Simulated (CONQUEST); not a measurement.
**Single-point calculation at one volume of an equation of state, with input and output: HfBe₂**

System: HfBe₂ (P6/mmm, 6 atoms in the cell).
Method: Kohn-Sham DFT of a periodic cell, LDA, PseudoDojo NC LDA, no spin polarisation (CONQUEST 1.3).

The structure derives from a Materials Project entry. It belongs to a series of runs on one base structure; here: volume scaled by 0.96.

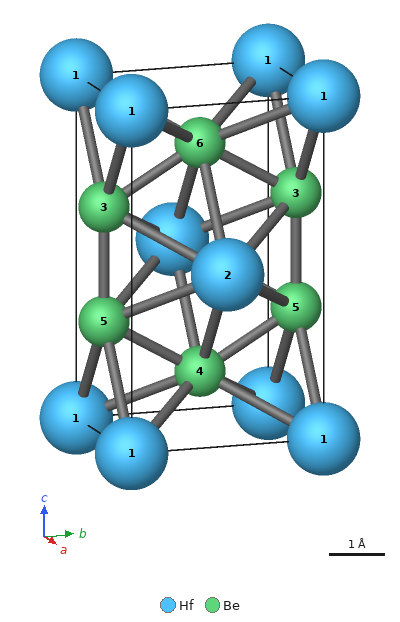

Figure 1. The input geometry (ball-and-stick view of the cell of the calculation, seen slightly off an axis; atoms are numbered from 1 in the order of the input). Near neighbours in the crystal (not all of them lie inside the picture): Hf has 12 Be at 2.66 Å; Be has 3 Be at 2.15 Å and 6 Hf at 2.66 Å.

Input file
```
IO.Title HfBe2
IO.Coordinates coords.dat
IO.FractionalAtomicCoords T
IO.Iprint 2
IO.Iprint_init 1
General.NumberOfSpecies 2
General.PseudopotentialType hamann
AtomMove.TypeOfRun static
AtomMove.FullStress T
Grid.PointsAlongX 32
Grid.PointsAlongY 36
Grid.PointsAlongZ 64
DM.SolutionMethod diagon
Diag.MPMesh T
Diag.GammaCentred T
Diag.MPMeshX 8
Diag.MPMeshY 7
Diag.MPMeshZ 4
Diag.kT 0.00183747
minE.SCTolerance 1e-6
SC.MaxIters 100
IO.AtomChargeOutput T
%block ChemicalSpeciesLabel
1 178.490 Hf
2 9.010 Be
%endblock
```

Launched with:
```bash
OMP_NUM_THREADS=1 Conquest
```

Output
```
Simulation cell dimensions:     5.9094 a0 x     7.0457 a0 x    12.2035 a0

      Atomic coordinates (a0)
         Atom         X         Y         Z  Species
            1    0.0000    0.0000    0.0000        1
            2    0.0000    3.5228    6.1018        1
            3    2.9547    0.0000    8.1357        2
            4    2.9547    3.5228    2.0339        2
            5    2.9547    0.0000    4.0678        2
            6    2.9547    3.5228   10.1696        2

         Monkhorst-Pack mesh:   8 x   7 x   4 gamma-centred
        This calculation includes non-local pseudopotentials,
         with a maximum core radius of      8.18838327

    Job title: HfBe2
    Job to be run: static calculation

    Ground state search:
      Support functions represented with PAO basis
      1:1 PAO to SF mapping
      Non-spin-polarised electrons
      Solving for the K matrix using diagonalisation
      Using Fermi-Dirac smearing

    Integration grid size:     32 x   36 x   64

    Integration grid spacing:  0.185 a0 x 0.196 a0 x 0.191 a0

    Number of species:  2
    --------------------------------------------------------
    |   #  mass (au)  Charge (e)  SF Rad (a0)  NSF  Label  |
    --------------------------------------------------------
    |   1    178.490      12.000        8.416   19  Hf     |
    |   2      9.010       4.000        8.416    6  Be     |
    --------------------------------------------------------
          SCF tolerance:                 0.00000100
          SCF iterations:               100

    LibXC version:  6. 2. 2
    Using the LDA functional Slater exchange
    Using the LDA functional Perdew & Wang

           radial cut-off to be used is taken to be max PAO cut-off radius for this species:    8.188383

           greatest ang. mom. for making density from PAOs:  2

           radial cut-off to be used is taken to be max PAO cut-off radius for this species:    8.120937

           greatest ang. mom. for making density from PAOs:  1
    Minimum blocs/proc is     1152. Maximum blocs/proc is     1152
    set_atom_dens: In set_atomic_density, electrons :      40.000000000000
 matrix_size & matrix_size_padH =           62          62

    Screened ion int: energy:     -97.583393392531 Ha

    new_SC_potl: Starting.  Tolerance:  0.10000E-05

    PulayMixSC: Starting Pulay mixing, A_up =  0.500 A_dn =  0.500
    PulayMixSC: Spin non-polarised calculation.
          Harris-Foulkes Energy            :      -168.280382255969670 Ha
          GroundState Energy (E-(1/2)TS)   :      -168.280781194303529 Ha
          Free Energy (E-TS)               :      -168.281180132637388 Ha
          DFT Total Energy                 :      -168.105556786654063 Ha
          Total number of electrons        :        39.999999999997861
    PulayMixSC: Pulay iteration     1 residual:              0.37592E-02
          Harris-Foulkes Energy            :      -168.205807520892620 Ha
          GroundState Energy (E-(1/2)TS)   :      -168.206210911169649 Ha
          Free Energy (E-TS)               :      -168.206614301446706 Ha
          DFT Total Energy                 :      -168.196341126278014 Ha
          Total number of electrons        :        40.000029430152573
    PulayMixSC: Pulay iteration     2 residual:              0.12078E-02
          Harris-Foulkes Energy            :      -168.201754736082137 Ha
          GroundState Energy (E-(1/2)TS)   :      -168.202171233198357 Ha
          Free Energy (E-TS)               :      -168.202587730314548 Ha
          DFT Total Energy                 :      -168.201348455922755 Ha
          Total number of electrons        :        40.000046043466881
    PulayMixSC: Pulay iteration     3 residual:              0.49202E-03
          Harris-Foulkes Energy            :      -168.201465619619512 Ha
          GroundState Energy (E-(1/2)TS)   :      -168.201899771774208 Ha
          Free Energy (E-TS)               :      -168.202333923928904 Ha
          DFT Total Energy                 :      -168.201422788782395 Ha
          Total number of electrons        :        40.000061632890919
    PulayMixSC: Pulay iteration     4 residual:              0.73291E-04
          Harris-Foulkes Energy            :      -168.201457323326508 Ha
          GroundState Energy (E-(1/2)TS)   :      -168.201885102428889 Ha
          Free Energy (E-TS)               :      -168.202312881531270 Ha
          DFT Total Energy                 :      -168.201453940636156 Ha
          Total number of electrons        :        40.000064097685929
    PulayMixSC: Pulay iteration     5 residual:              0.16195E-04
          Harris-Foulkes Energy            :      -168.201454000326066 Ha
          GroundState Energy (E-(1/2)TS)   :      -168.201882831293005 Ha
          Free Energy (E-TS)               :      -168.202311662259916 Ha
          DFT Total Energy                 :      -168.201453973666787 Ha
          Total number of electrons        :        40.000065329408152
    PulayMixSC: Pulay iteration     6 residual:              0.22037E-05
          Harris-Foulkes Energy            :      -168.201453915137051 Ha
          GroundState Energy (E-(1/2)TS)   :      -168.201882674160373 Ha
          Free Energy (E-TS)               :      -168.202311433183695 Ha
          DFT Total Energy                 :      -168.201453915055424 Ha
          Total number of electrons        :        40.000067011450611
    PulayMixSC: Pulay iteration     7 residual:              0.16739E-06
    PulayMixSC: Reached SCF tolerance of  0.16739E-06 after      7 iterations
      | Number of electrons      =        40.000067
      |* band energy as 2Tr[K.H] =       -64.603558966304021 Ha
      |  screened ion-ion energy =       -97.583393392530596 Ha
      |  Ha correction           =         1.056413639000575 Ha
      |  XC correction           =        -7.070914514898895 Ha
      | GS Energy as E-(1/2)TS   =      -168.201882674160373 Ha
      | Free Energy as E-TS      =      -168.202311433183695 Ha
      |* Harris-Foulkes energy   =      -168.201453915137051 Ha
      |* DFT total energy        =      -168.201453915055424 Ha
      |  estimated accuracy      =        -0.000000000081627 Ha

    force: Forces on atoms (Ha/a0)
    force:  Atom   X              Y              Z
    force:     1  -0.0000000000   0.0000000000  -0.0000000000
    force:     2   0.0000000000   0.0000000000   0.0000000000
    force:     3   0.0000000000   0.0000000000   0.0001242999
    force:     4   0.0000000000  -0.0000000000   0.0001242999
    force:     5   0.0000000000  -0.0000000000  -0.0001242999
    force:     6   0.0000000000  -0.0000000000  -0.0001242999

    force: Maximum force :        0.00012430(Ha/a0) on atom         3 in z direction
    force: Force Residual:        0.00010149 Ha/a0
    force: Total stress:          1.91813076     0.00000000     0.00000000 GPa
                             0.00000000    -0.02573653     0.00000000
                             0.00000000     0.00000000     0.62039154
    force: Average pressure:     -0.83759525 GPa

    force: Finished force
    get_E_and_F: Change in energy during last step of electronic optimisation:  0.85189E-07

    BIBLIOGRAPHY: Please consider citing the following references in the conquest.bib file

    CONQUEST:         Bowler2002pt, Miyazaki2004, Nakata2020
    Basis:            Bowler2019
    DM:               Bowler:2006xr
    Pseudopotentials: Hamann2013, Bowler2019
    XC references from LibXC:
      P. A. M. Dirac.,  Math. Proc. Cambridge Philos. Soc. 26, 376 (1930)
```

File coords.dat
```
    5.9093921862     0.0000000000     0.0000000000
    0.0000000000     7.0456940533     0.0000000000
    0.0000000000     0.0000000000    12.2035000742
6
  0.0000000000   0.0000000000   0.0000000000 1 T T T
  0.0000000000   0.5000000000   0.5000000000 1 T T T
  0.5000000000   0.0000000000   0.6666666670 2 T T T
  0.5000000000   0.5000000000   0.1666666670 2 T T T
  0.5000000000   0.0000000000   0.3333333330 2 T T T
  0.5000000000   0.5000000000   0.8333333330 2 T T T
```

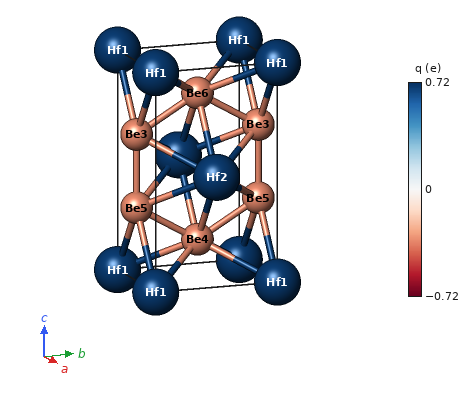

Figure 2. Mulliken charges, as the colour of each atom (ball-and-stick view of the cell of the calculation, seen slightly off an axis; atoms are numbered from 1 in the order of the input). By element: Hf +0.68 and Be −0.34 e.

Summary

- outcome: converged
- space group (tolerance 0.01 Å): P6/mmm (191)
- electrons treated: 40
- free energy: −4577.0181 eV
- Fermi energy: −8.498 eV
- gap on the k-point mesh: none (metallic)
- pressure: −0.84 GPa
- largest force (length of the vector): 0.006 eV/Å
- hardware: 1 thread of AMD EPYC (Zen 3), 189 GiB of memory available, shared host
- wall time: 3.2 min
- peak memory: 0.88 GiB

Spin–orbit coupling is left out, which matters for Hf.
